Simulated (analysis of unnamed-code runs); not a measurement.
# Levels of V_Se in a monolayer of InSe

A Se vacancy (V_Se) in a single layer of InSe, cut from the C2/m crystal, in a cell of 32 atoms before the defect (PBEsol). None of the levels drawn is filled.

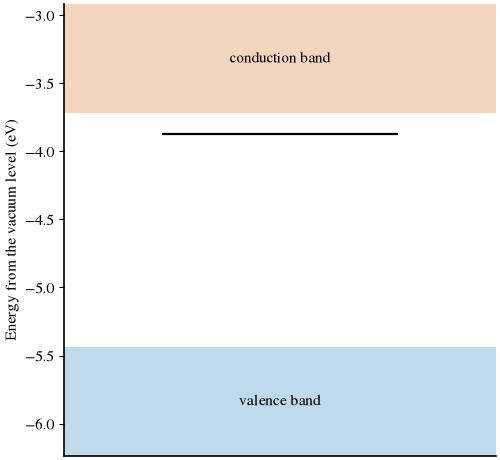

The host's gap runs from 5.44 to 3.72 eV below the vacuum, so it is 1.72 eV wide. Gaps by PBEsol fall short of measured ones as a rule, and spin–orbit coupling, left out here, shifts the band edges too. More than 0.15 eV from its edges the defect has no filled level, and one empty one, 1.56 eV above the valence edge. The neutral defect costs 1.18 eV under In-rich and 1.99 eV under Se-rich conditions. Two more levels (one filled and one empty) lie closer to the band edges and are left out, since in such a cell they can't be told from the host's. The layer was cut from the bulk crystal; whether it can stand alone isn't tested. These are one-particle levels of the neutral defect at the zone centre; they show where charge could go, not at which Fermi level the charge changes.

Unless a measurement is named, the values are calculated.

Measured cost of this study's runs, whether or not they are used above (cutoff 420 eV), all on 1 × NVIDIA GB200 (shared by up to 2 runs) with 32 threads of Arm Neoverse V2, shared host:

| run | level | formula | atoms | charge | k-mesh | wall time |
| --- | --- | --- | --- | --- | --- | --- |
| cell relaxation | PBEsol | InSe | 4 | 0 | 9×9×1 | 6.1 s |
| SCF | PBEsol | InSe | 32 | 0 | 2×3×1 | 1.8 s |
| relaxation of atoms | PBEsol | InSe | 32 | 0 | 2×3×1 | 5.1 s |
| SCF and bands | PBEsol | InSe | 4 | 0 | 8×6×1 | 3.9 s |
| relaxation of atoms | PBEsol | In16Se15 | 31 | 0 | 2×3×1 | 9.3 s |
| relaxation of atoms | PBEsol, spin-polarised | In16Se15 | 31 | 0 | 2×3×1 | 33 s |
| relaxation of atoms | PBEsol, spin-polarised | In16Se15 | 31 | +1 | 2×3×1 | 22 s |
| relaxation of atoms | PBEsol, spin-polarised | In16Se15 | 31 | -1 | 2×3×1 | 30 s |
| SCF and DOS | PBEsol | In16Se15 | 31 | 0 | 2×3×1 | 9.5 s |
| SCF and DOS | PBEsol, spin-polarised | In16Se15 | 31 | 0 | 2×3×1 | 17 s |
| SCF and DOS | PBEsol, spin-polarised | In16Se15 | 31 | +1 | 2×3×1 | 16 s |
